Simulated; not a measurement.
**NbN: 6 runs along one coordinate**

System: NbN (P6₃/mmc, 4 atoms in the cell).
Method: DFT PBE, scalar-relativistic, plane waves, PAW, PAW set soft_1, no spin polarisation.

The 6 runs differ only in the geometry, by a strain of the cell at fixed fractional positions. Against run 4, the strain is εxx = η and εyy = η. The structure derives from an entry of the Crystallography Open Database.

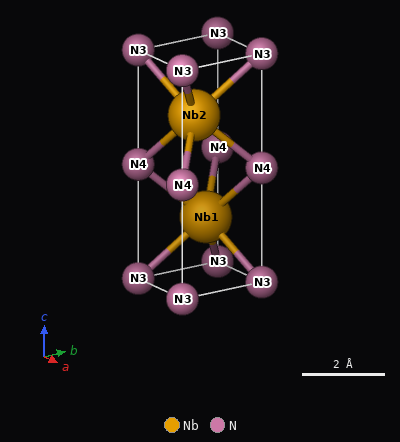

Figure 1. The structure of run 4 (ball-and-stick view of the cell of the calculation, seen slightly off an axis; atoms are numbered from 1 in the order of the input).

### Input of run 4
```yaml
crystal:
  lattice:
    - [3.0529, 0.0, 0.0]
    - [-1.52645, 2.6438889552, 0.0]
    - [0.0, 0.0, 5.6613]
  atoms:
    - { symbol: Nb, position: [0.3333333333, 0.6666666667, 0.25] }
    - { symbol: Nb, position: [0.6666666667, 0.3333333333, 0.75] }
    - { symbol: "N", position: [0.0, 0.0, 0.0] }
    - { symbol: "N", position: [0.0, 0.0, 0.5] }
basis:
  ecutwfc: 520.0
kpoints:
  mp_grid: { grid: [15, 15, 8] }
hamiltonian:
  xc: pbe
  pseudopotentials: { kind: paw, paw: { folder: soft_1 } }
scf:
  occupations: { method: gaussian, width: 0.15 }
output:
  forces: true
  stress: true
  eigenvalues: true
```

Command:
```bash
dft run input.yaml --threads 2 --pin off --max-ram 4096MiB --backend cpu --events-out ev --progress --plain --runs-dir out
```

Run 3 differs from it as follows:
```diff
-    - [3.0529, 0.0, 0.0]
-    - [-1.52645, 2.6438889552, 0.0]
+    - [2.9833220053, 0.0, 0.0]
+    - [-1.4916610027, 2.5836326442, 0.0]
```

### Results, with one run withheld

| run | strain parameter η (%) | free energy per atom, from the lowest run given (meV) | pressure (GPa) |
| --- | --- | --- | --- |
| 1 | −9.1192 | 243.81 | 54.30 |
| 2 | −6.8394 | 76.28 | 30.07 |
| 3 | −2.2791 | ? | ? |
| 4 | 0.0000 | 0.00 | −17.21 |
| 5 | 2.2798 | 80.48 | −26.71 |
| 6 | 4.5629 | 198.98 | −33.98 |

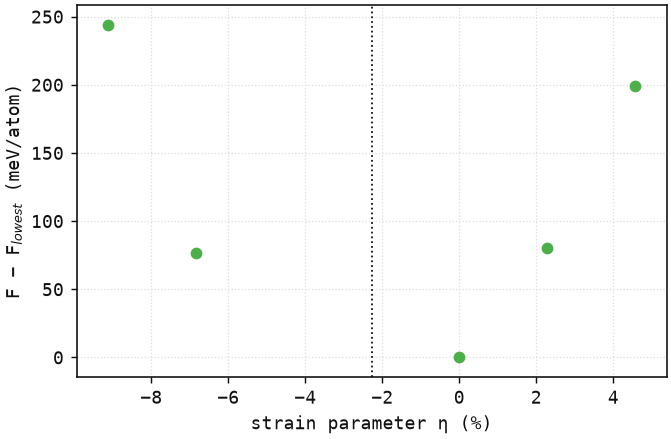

Figure 2. Free energy per atom of the runs given; the dotted line marks run 3.

What should run 3 give?

A cubic polynomial in the coordinate, fitted to the 5 runs given, misses them by at most 0.51 meV per atom. With x = η + 1.8232, it reads F = −32.499 + 8.4485 x + 5.2815 x² − 0.14604 x³ (meV per atom). At run 3 it gives −35.24 meV per atom, and the run itself gives −34.14. The fit has its minimum at η = −2.5981 %. So low a polynomial doesn't follow these energies more closely.

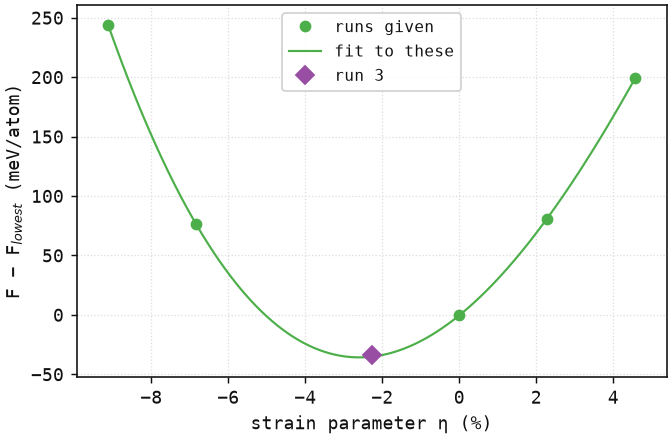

Figure 3. The fit and the withheld run.

### Output, shortened to warnings, some set-up lines, iterations and results (run 3)
```
Basis set: ecut = 520 eV, 1185 PW (Γ), exchange–correlation on 48×48×90 points (8 copies of the dense FFT grid, shifted against one another)
Symmetry: 24 space group operations
k-points: 135 of 1800
Initial density: superposition of atomic densities (chi_scale 0.1, normalization cell, long waves kept (reshape's long-wave potential 0.00 eV rms))
[...]
SCF iter   1: F=—  HF=-9878.494470 eV  |F-HF|=—  |Δ(HF+E_count)|=         —  Δρ=1.03e-1  dr2=5.88e0  ethr=3.10e-3  ⟨swp⟩=5.0  Hψ=12438  notcnv=0
SCF iter   2: F=—  HF=-9877.204513 eV  |F-HF|=—  |Δ(HF+E_count)|=    1.29e0  Δρ=4.35e-2  dr2=5.23e-1  ethr=3.10e-3  ⟨swp⟩=2.3  Hψ=5980  notcnv=0
SCF iter   3: F=—  HF=-9877.109678 eV  |F-HF|=—  |Δ(HF+E_count)|=   9.48e-2  Δρ=2.19e-2  dr2=1.24e-1  ethr=1.45e-3  ⟨swp⟩=2.1  Hψ=4503  notcnv=0
SCF iter   4: F=—  HF=-9877.091914 eV  |F-HF|=—  |Δ(HF+E_count)|=   1.78e-2  Δρ=2.05e-3  dr2=1.10e-3  ethr=3.43e-4  ⟨swp⟩=2.7  Hψ=5441  notcnv=0
SCF iter   5: F=—  HF=-9877.092099 eV  |F-HF|=—  |Δ(HF+E_count)|=   1.85e-4  Δρ=3.99e-4  dr2=7.30e-5  ethr=3.07e-6  ⟨swp⟩=2.6  Hψ=5505  notcnv=0
SCF iter   6: F=—  HF=-9877.092094 eV  |F-HF|=—  |Δ(HF+E_count)|=   4.93e-6  Δρ=7.87e-5  dr2=1.95e-6  ethr=2.03e-7  ⟨swp⟩=2.8  Hψ=4947  notcnv=0
SCF iter   7: F=—  HF=-9877.092094 eV  |F-HF|=—  |Δ(HF+E_count)|=   3.60e-8  Δρ=1.84e-5  dr2=1.36e-7  ethr=2.78e-10  ⟨swp⟩=6.7  Hψ=14307  notcnv=0
SCF iter   8: F=-9877.092094 eV  HF=-9877.092094 eV  |F-HF|=2.10e-9  |Δ(HF+E_count)|=   2.44e-9  Δρ=3.02e-6  dr2=4.37e-9  ethr=2.78e-10  ⟨swp⟩=4.0  Hψ=9720  notcnv=0
SCF 1 converged in 8 iterations: F = -9877.092094 eV  dr2 = 4.37e-9
SCF converged after 8 iterations
Free energy (F): -9877.092094 eV
Harris-Foulkes:  -9877.092094 eV  (|F-HF|=2.10e-9)
Internal energy: -9877.083339 eV  (E = F + TS)
E sigma→0 (E₀):  -9877.087716 eV
Entropy (-TS):   -0.008755 eV (-2.189 meV/atom)
Fermi energy:    19.529359 eV
--- Per-component energies (eV) ---
  E_band       = -42.554145
  E_kinetic    = 1004.313823
  E_local      = -1365.644984  (includes V_loc(G=0)·N_el)
  E_nonlocal   = 255.496404
  E_hartree    = 445.451468
  E_xc         = -452.056641
  E_vxc        = -554.472755  (∫ρ·V_xc dr)
  E_paw        = -6418.599098  (= ΣΔE_a)
  E_vpaw       = -273.149604  (= ΣTr[D̂ρ^β])
  E_aug_tail   = -0.000019  (compensation charges beyond the density's cutoff)
  E_ewald      = -3346.044290
  E_smearing   = -0.008755  (= −TS)
  E_closure    = 0.000000  (closes the sum)
  Σ components = -9877.092094   (vs F -9877.092094, Δ=0.00e0)
--- Forces (eV/Å), atoms counted from 1 ---
  atom   1  Nb     0.00000000     0.00000000    -0.00000000
  atom   2  Nb    -0.00000000    -0.00000000     0.00000000
  atom   3  N     -0.00000000     0.00000000    -0.00000000
  atom   4  N     -0.00000000     0.00000000     0.00000000
  max |Σ_I F_I| component: 7.89e-31 eV/Å
--- Stress (GPa, compression-positive) ---
       -2.483188      -0.000000       0.000000
       -0.000000      -2.483188       0.000000
        0.000000       0.000000      -9.948027
  P = ⅓ Tr σ = -4.9715 GPa (-49.715 kbar)
```

Run times: 6 timed runs behind this (PBE single point; inputs of 4 atoms) needed 7.6 to 12 s of wall time each (median 8.7 s), on 2 threads of Arm Neoverse N1. The hosts were shared, and the program was a development build.
